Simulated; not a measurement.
# CdAg (Pm-3m): a soft mode frozen in, part 2 of 3

Which phase does CdAg (Pm-3m) fall into along its unstable mode, and how much energy does it gain?

DFT PBEsol, scalar-relativistic, plane waves, PAW; PAW set soft_1.

So far, highest frequency on the path or at a solved wavevector (cm⁻¹): step 2 (the dispersion) 160. Also lowest frequency on the path (cm⁻¹): step 2 -17.0.

### 5. Energy along the mode, all amplitudes (two of the runs are shown above)

An imaginary frequency means negative curvature, so the energy should fall and then rise again as anharmonic terms take over.

This step gave:

```yaml
depth_at_the_lowest_point_sampled: 0.254 meV/atom
largest_atomic_shift_at_that_point: 0.08 Å
```

Table of energy from the parent by largest atomic shift:

| largest atomic shift (Å) | energy from the parent (meV/atom) |
| --- | --- |
| 0.000 | 0 |
| 0.040 | -0.085 |
| 0.080 | -0.254 |
| 0.140 | -0.045 |
| 0.220 | 3.96 |
| 0.320 | 25.3 |

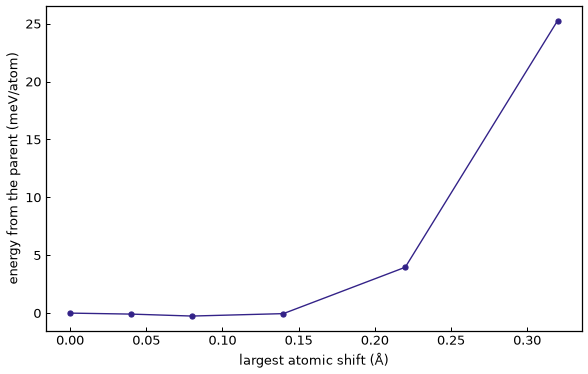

Energy from the parent against largest atomic shift.

Displacement at unit largest shift by atom:

```csv
atom,x (Å),y (Å),z (Å),size
Cd1,0.000,-0.801,0.360,0.878
Cd2,0.000,0.801,-0.360,0.878
Ag3,0.000,0.410,-0.912,1.000
Ag4,0.000,-0.410,0.912,1.000
```

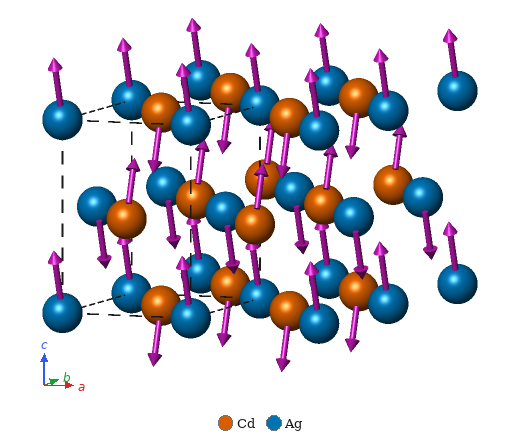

Displacement at unit largest shift as arrows, the longest 1.000 Å. 2×2×1 cells are drawn. Some periodic images of atoms are drawn too.

The lowest of the steps tried is at 0.08 Å, 0.254 meV/atom below the parent; the bottom of the well need not coincide with a step.

### 6. Relaxing from the distorted cell

Starting from the lowest point found, all atoms and the cell are let go, so that strain and other modes of the same symmetry can join in.

input.yaml reads:

```yaml
crystal:
  lattice:
    - [-3.3099760441, 0.0, 0.0]
    - [0.0, -3.3099760441, -3.3099760441]
    - [0.0, -3.3099760441, 3.3099760441]
  atoms:
    - { symbol: Cd, position: [0.5, 0.0053329262, 0.5140253723] }
    - { symbol: Cd, position: [0.5, 0.4946670738, -0.0140253723] }
    - { symbol: Ag, position: [1.0, 0.5060740534, 0.4840254941] }
    - { symbol: Ag, position: [1.0, -0.0060740534, 0.0159745059] }
kpoints:
  mp_grid: { grid: [12, 10, 10] }
hamiltonian:
  xc: pbesol
  pseudopotentials: { kind: paw, paw: { folder: soft_1 }, xc_functional: pbe }
scf:
  occupations: { method: methfessel_paxton, width: 0.2 }
output:
  forces: true
  stress: true
  eigenvalues: true
relax:
  adjacent_minimum: "off"
  f_tol: 0.002
  max_steps: 120
  cell: { stress_tol: 0.03 }
```

The run is started by

```
$ dft run input.yaml --threads 4 --pin off --max-ram 10240MiB --backend cpu --events-out ev --progress --plain --runs-dir out
```

Numbers of over 12 decimals in the logs are rounded to 6 here.

The log of the run:

```text
[...]
Crystal: 4 atoms, lattice volume = 72.528 Å³
Basis set: ecut = 420 eV, 1459 PW (Γ), exchange–correlation on 48×64×64 points (8 copies of the dense FFT grid, shifted against one another)
Bands: 47, of which v1, the nominal top of the filled ones, is band 39 counted from 1 (38 counted from 0)
Symmetry: 4 space group operations
[...]
k-points: 364 of 1200
[...]
SCF iter   1: F=—  HF=-31414.934065 eV  |F-HF|=—  |Δ(HF+E_count)|=         —  Δρ=9.26e-2  dr2=7.35e0  ethr=3.10e-3  ⟨swp⟩=5.6  Hψ=54826  notcnv=0  defer=83
[...]
SCF iter   8: F=-31413.190251 eV  HF=-31413.190251 eV  |F-HF|=2.21e-8  |Δ(HF+E_count)|=   4.03e-8  S|Δr|=    0.00e0  Δρ=7.38e-6  dr2=4.75e-8  ethr=1.28e-10  ⟨swp⟩=9.7  Hψ=78341  notcnv=0
SCF 1 converged in 8 iterations: F = -31413.190251 eV  dr2 = 4.75e-8
[...]
relax step   1: F+E_penalty+E_count = -31413.19025074 eV  Δ(F+E_penalty+E_count) = +0.000e0 eV  max|allowed force component| = 3.560e-3 eV/Å  Δτ_max = 0.0000 Å  P = -0.099 GPa  Ω = 72.528 Å³  (8 SCF iters, dr2 threshold 1.00e-7 eV, accepted)
Crystal: 4 atoms, lattice volume = 72.356 Å³
Basis set: ecut = 420 eV, 1451 PW (Γ), exchange–correlation on 48×64×64 points (8 copies of the dense FFT grid, shifted against one another)
[...]
iter 1 solved again at ethr=4.00e-7 eV; its pass at ethr=3.10e-3 eV (dr2=3.12e-4 eV) is discarded
[...]
SCF iter   5: F=-31413.190880 eV  HF=-31413.190880 eV  |F-HF|=1.30e-8  |Δ(HF+E_count)|=   2.03e-8  S|Δr|=    0.00e0  Δρ=5.41e-6  dr2=2.56e-8  ethr=2.38e-10  ⟨swp⟩=4.4  Hψ=51334  notcnv=0
SCF 2 converged in 5 iterations: F = -31413.190880 eV  dr2 = 2.56e-8
relax step   2: F+E_penalty+E_count = -31413.19087972 eV  Δ(F+E_penalty+E_count) = -6.290e-4 eV  max|allowed force component| = 6.747e-3 eV/Å  Δτ_max = 0.0048 Å  P = +0.125 GPa  Ω = 72.356 Å³  energy of the carried Pulay correction = +5.675e-5 eV  (5 SCF iters, dr2 threshold 1.85e-7 eV, accepted)
Crystal: 4 atoms, lattice volume = 71.645 Å³
Basis set: ecut = 420 eV, 1411 PW (Γ), exchange–correlation on 48×64×64 points (8 copies of the dense FFT grid, shifted against one another)
[...]
SCF iter   7: F=-31413.192394 eV  HF=-31413.192394 eV  |F-HF|=3.70e-8  |Δ(HF+E_count)|=   4.42e-8  S|Δr|=    0.00e0  Δρ=8.26e-6  dr2=4.33e-8  ethr=2.23e-10  ⟨swp⟩=4.9  Hψ=53634  notcnv=0
SCF 3 converged in 7 iterations: F = -31413.192394 eV  dr2 = 4.33e-8
relax step   3: F+E_penalty+E_count = -31413.19239437 eV  Δ(F+E_penalty+E_count) = -1.515e-3 eV  max|allowed force component| = 3.700e-2 eV/Å  Δτ_max = 0.0549 Å  P = +1.086 GPa  Ω = 71.645 Å³  energy of the carried Pulay correction = +2.925e-4 eV  (7 SCF iters, dr2 threshold 1.74e-7 eV, accepted)
[... from here on, the SCF cycles and remarks between the steps are left out ...]
relax step   4: F+E_penalty+E_count = -31413.20821435 eV  Δ(F+E_penalty+E_count) = -1.582e-2 eV  max|allowed force component| = 5.158e-2 eV/Å  Δτ_max = 0.1248 Å  P = +1.909 GPa  Ω = 70.996 Å³  energy of the carried Pulay correction = +5.102e-4 eV  (7 SCF iters, dr2 threshold 4.00e-7 eV, accepted)
relax step   5: F+E_penalty+E_count = -31413.18071463 eV  Δ(F+E_penalty+E_count) = +2.750e-2 eV  max|allowed force component| = 4.021e-2 eV/Å  Δτ_max = 0.0963 Å  P = +2.289 GPa  Ω = 70.753 Å³  energy of the carried Pulay correction = +5.918e-4 eV  (7 SCF iters, dr2 threshold 4.00e-7 eV, rejected (line search))
relax step   6: F+E_penalty+E_count = -31413.21374307 eV  Δ(F+E_penalty+E_count) = -5.529e-3 eV  max|allowed force component| = 6.670e-2 eV/Å  Δτ_max = 0.0169 Å  P = -0.246 GPa  Ω = 72.533 Å³  energy of the carried Pulay correction = -1.632e-6 eV  (11 SCF iters, accepted)
relax step   7: F+E_penalty+E_count = -31413.21979368 eV  Δ(F+E_penalty+E_count) = -6.051e-3 eV  max|allowed force component| = 8.861e-3 eV/Å  Δτ_max = 0.0199 Å  P = +0.043 GPa  Ω = 72.284 Å³  energy of the carried Pulay correction = +8.045e-5 eV  (5 SCF iters, dr2 threshold 4.00e-7 eV, accepted)
relax step   8: F+E_penalty+E_count = -31413.21986914 eV  Δ(F+E_penalty+E_count) = -7.546e-5 eV  max|allowed force component| = 1.292e-3 eV/Å  Δτ_max = 0.0046 Å  P = -0.003 GPa  Ω = 72.320 Å³  energy of the carried Pulay correction = +6.868e-5 eV  (5 SCF iters, dr2 threshold 8.73e-8 eV, accepted)
relax step   9: F+E_penalty+E_count = -31413.21982887 eV  Δ(F+E_penalty+E_count) = +4.026e-5 eV  max|allowed force component| = 1.269e-3 eV/Å  Δτ_max = 0.0000 Å  P = -0.020 GPa  Ω = 72.320 Å³  stress off target by 3.62e-2 GPa  SCF on the basis re-selected at this cell (its energy is not comparable with the rows above)  (7 SCF iters)
relax step  10: F+E_penalty+E_count = -31413.21983623 eV  Δ(F+E_penalty+E_count) = -7.351e-6 eV  max|allowed force component| = 4.211e-4 eV/Å  Δτ_max = 0.0008 Å  P = -0.003 GPa  Ω = 72.308 Å³  energy of the carried Pulay correction = +3.516e-6 eV  (5 SCF iters, dr2 threshold 3.28e-9 eV, accepted)
[...]
SCF iter   5: F=-31413.219831 eV  HF=-31413.219831 eV  |F-HF|=3.64e-12  |Δ(HF+E_count)|=  7.28e-12  S|Δr|=    0.00e0  Δρ=6.12e-8  dr2=5.79e-12  ethr=1.00e-12  ⟨swp⟩=5.6  Hψ=60837  notcnv=0
SCF 11 converged in 5 iterations: F = -31413.219831 eV  dr2 = 5.79e-12
relax step  11: F+E_penalty+E_count = -31413.21983103 eV  Δ(F+E_penalty+E_count) = +5.195e-6 eV  max|allowed force component| = 4.163e-4 eV/Å  Δτ_max = 0.0000 Å  P = -0.003 GPa  Ω = 72.308 Å³  stress off target by 9.66e-3 GPa  SCF on the basis re-selected at this cell (its energy is not comparable with the rows above)  (5 SCF iters)
[...]
SCF converged after 5 iterations
[...]
Free energy (F): -31413.219831 eV
[...]
Internal energy: -31413.221921 eV  (E = F + TS)
E sigma→0 (E₀):  -31413.220354 eV
Entropy (-TS):   0.002090 eV (0.523 meV/atom)
Fermi energy:    17.063661 eV
[...]
--- Forces (eV/Å), atoms counted from 1 ---
  atom   1  Cd     0.00000000    -0.00011967     0.00012612
  atom   2  Cd     0.00000000     0.00011967    -0.00012612
  atom   3  Ag     0.00000000    -0.00041630     0.00039484
  atom   4  Ag     0.00000000     0.00041630    -0.00039484
  max |Σ_I F_I| component: 0.00e0 eV/Å
--- Stress (GPa, compression-positive) ---
       -0.009662       0.000000       0.000000
        0.000000      -0.000594       0.000815
        0.000000       0.000815       0.000787
  P = ⅓ Tr σ = -0.0032 GPa (-0.032 kbar)
--- Band table (eV; the first three rows and the last of 364) ---
  k-point 0: bands = [... 35 lower, 12.8285, 12.8859, 15.2503, 15.4389, 17.3409, 18.3052, 21.8594, 21.9031, ... 4 higher]
  k-point 1: bands = [... 35 lower, 12.8019, 12.8881, 14.7593, 15.4259, 18.0978, 18.3735, 21.5205, 21.6012, ... 4 higher]
  k-point 2: bands = [... 35 lower, 12.7326, 12.8936, 13.7485, 15.8891, 18.3387, 19.5240, 20.8828, 20.9812, ... 4 higher]
  k-point 363: bands = [... 35 lower, 13.1392, 15.7614, 15.7619, 15.9737, 15.9740, 18.7586, 18.7592, 19.3291, ... 4 higher]
--- Relaxed structure (9 steps of the walk, 8 accepted, 2 SCFs on fresh bases) ---
  F+E_penalty+E_count = -31413.21983103 eV   max|allowed force component| = 4.163e-4 eV/Å   (the final SCF, on the basis selected at the relaxed cell)
  cell:  # Å, volume = 72.3082 Å³
    - [-3.076064, 0.0, 0.0]
    - [0.0, -3.383370, -3.383117]
    - [0.0, -3.474119, 3.473865]
  atoms:
    - { symbol: Cd, position: [0.5, 5.974704976874357e-7, 0.555671] }
    - { symbol: Cd, position: [0.5, 0.499999, -0.055671] }
    - { symbol: Ag, position: [1.0, 0.500000, 0.438645] }
    - { symbol: Ag, position: [1.0, -4.6551596784294436e-7, 0.061355] }
```

The job ended after 1.7 min (4 threads of Intel Xeon Platinum 8488C (Sapphire Rapids), shared host; peak memory 1.1 GiB).

Relaxation path:

```
step  energy less that of the first step (eV)  largest force component (eV/Å)  pressure (GPa)  volume (Å³)
   1                                   0.0000                          0.0036           -0.10        72.53
   2                                  -0.0006                          0.0067            0.13        72.36
   3                                  -0.0021                          0.0370            1.09        71.65
   4                                  -0.0180                          0.0516            1.91        71.00
   5                                   0.0095                          0.0402            2.29        70.75
   6                                  -0.0235                          0.0667           -0.25        72.53
   7                                  -0.0295                          0.0089            0.04        72.28
   8                                  -0.0296                          0.0013            0.00        72.32
  9*                                  -0.0296                          0.0013           -0.02        72.32
  10                                  -0.0296                          0.0004            0.00        72.31
 11*                                  -0.0296                          0.0004            0.00        72.31
```

Relaxation steps marked * repeat the geometry before them on a plane-wave basis chosen anew for their cell, so energy and pressure can jump there. Relaxation step 5 was tried and not accepted.

The run keeps the 4 symmetry operations that it works with, so distortions that break them were not tested.

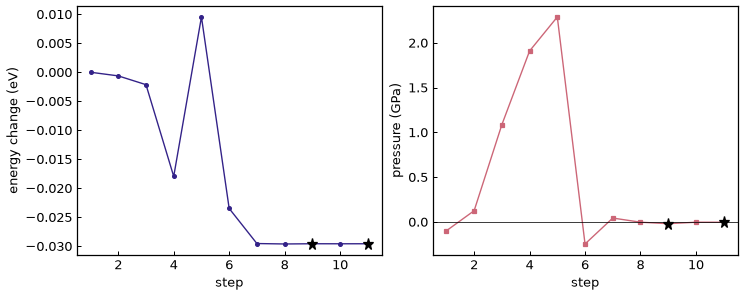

Energy and pressure along the relaxation. Stars mark steps on a basis chosen anew.

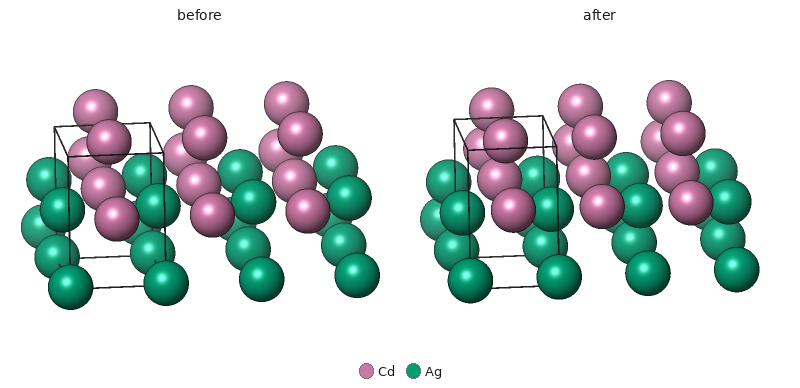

The structure before and after the relaxation, drawn at the same scale.

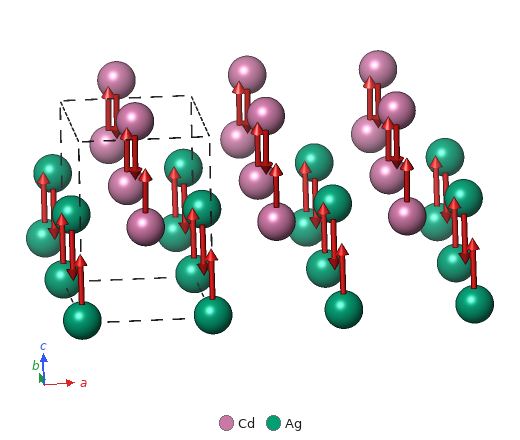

Displacements in the relaxation, exaggerated, measured against the changing cell; the longest in the cell stands for 0.22 Å. 3×2×1 cells are drawn. Some periodic images of atoms are drawn too.

```
     cell as run  before  after  change
           a (Å)   3.310  3.076  -7.1 %
           b (Å)   4.681  4.785  +2.2 %
           c (Å)   4.681  4.913  +5.0 %
volume (Å³/atom)   18.13  18.08  -0.3 %
```

The atoms that moved most (Å, as changes of fractional coordinates times the final cell):

```
atom     dx      dy      dz  length
 Ag4  0.000  -0.178   0.137   0.225
 Ag3  0.000   0.178  -0.137   0.225
 Cd2  0.000   0.127  -0.163   0.206
 Cd1  0.000  -0.127   0.163   0.206
```

The relaxed structure:

```xyz
4
Lattice="-3.0761 0.0000 0.0000 0.0000 -3.3834 -3.3831 0.0000 -3.4741 3.4739" Properties=species:S:1:pos:R:3 pbc="T T T"
Cd   -1.5380   -1.9305    1.9303
Cd   -1.5380   -1.4983   -1.8849
Ag   -3.0761   -3.2156   -0.1678
Ag   -3.0761   -0.2132    0.2131
```

This step gave:

```
pressure        : -0.003156 GPa
volume per atom : 18.08 Å³
```

The distorted start has space group P2/m; the relaxation ends in Pmma.

### 7. The new phase in its own primitive cell

The relaxed structure is symmetrised, reduced to its primitive cell and relaxed tightly, as its phonons need.

input.yaml, the sections that differ from step 6:

```yaml
crystal:
  lattice:
    - [4.7846289307, 0.0, 0.0]
    - [0.0, 3.0760644994, 0.0]
    - [0.0, 0.0, 4.9129665646]
  atoms:
    - { symbol: Cd, position: [0.75, 0.5, 0.1943291187] }
    - { symbol: Cd, position: [0.25, 0.5, 0.8056708813] }
    - { symbol: Ag, position: [0.25, 0.0, 0.3113553068] }
    - { symbol: Ag, position: [0.75, 0.0, 0.6886446932] }
kpoints:
  mp_grid: { grid: [10, 14, 8] }
relax:
  adjacent_minimum: "off"
  f_tol: 0.001
  max_steps: 60
  cell: { stress_tol: 0.01 }
# hamiltonian, scf, output: as in step 6
```

The log of the run:

```text
[...]
Crystal: 4 atoms, lattice volume = 72.308 Å³
Basis set: ecut = 420 eV, 1409 PW (Γ), exchange–correlation on 64×48×72 points (8 copies of the dense FFT grid, shifted against one another)
Bands: 47, of which v1, the nominal top of the filled ones, is band 39 counted from 1 (38 counted from 0)
Symmetry: 8 space group operations
[...]
k-points: 240 of 1120
[...]
--- Relaxed structure (5 steps of the walk, 5 accepted, 1 SCFs on fresh bases) ---
[...]
cell:  # Å, volume = 72.3188 Å³
    - [4.785613, 0.0, 0.0]
    - [0.0, 3.056503, 0.0]
    - [0.0, 0.0, 4.944117]
  atoms:
    - { symbol: Cd, position: [0.75, 0.5, 0.191677] }
    - { symbol: Cd, position: [0.25, 0.5, 0.808323] }
    - { symbol: Ag, position: [0.25, 0.0, 0.314228] }
    - { symbol: Ag, position: [0.75, 0.0, 0.685772] }
[key lines of the parts left out:]
SCF converged after 6 iterations
Free energy (F): -31413.204361 eV
Fermi energy:    17.029211 eV
P = ⅓ Tr σ = 0.0025 GPa (0.025 kbar)
```

The job ended after 34 s (4 threads; peak memory 0.86 GiB).

The steps of the relaxation:

```
step  energy less that of the first step (eV)  largest force component (eV/Å)  pressure (GPa)  volume (Å³)
   1                                   0.0000                          0.0028            0.06        72.31
   2                                  -0.0003                          0.0056           -0.06        72.39
   3                                  -0.0005                          0.0026            0.08        72.27
   4                                  -0.0005                          0.0008            0.02        72.31
   5                                  -0.0005                          0.0005            0.00        72.32
  6*                                  -0.0005                          0.0005            0.00        72.32
```

Relaxation steps marked * repeat the geometry before them on a plane-wave basis chosen anew for their cell, so energy and pressure can jump there.

The run keeps the 8 symmetry operations that it works with, so distortions that break them were not tested.

```csv
"conventional cell, symmetrised",before,after,change
a (Å),4.785,4.786,+0.0 %
b (Å),3.076,3.057,-0.6 %
c (Å),4.913,4.944,+0.6 %
volume (Å³/atom),18.08,18.08,+0.0 %
```

The atoms that moved most (Å, as changes of fractional coordinates times the final cell):

```csv
atom,dx,dy,dz,length
Ag3,0.000,0.000,0.014,0.014
Ag4,0.000,0.000,-0.014,0.014
Cd1,0.000,0.000,-0.013,0.013
Cd2,0.000,0.000,0.013,0.013
```

This step gave:

```
pressure : 0.002511 GPa
```

The largest force component left is 0.46 meV/Å and the pressure is 0.003 GPa, within the tolerances set. The cell now holds 18.08 Å³/atom.

(Continued in part 3 of 3.)

[Logs are printed without paths, hosts, clocks, repeated set-up lines and the standing remarks that a program may print on its own settings, such as how far it seeks lower states.]

[Hosts, paths, dates, database ids (printed as entryN), source tags and the programs' standing remarks are cut or masked in the printed files.]
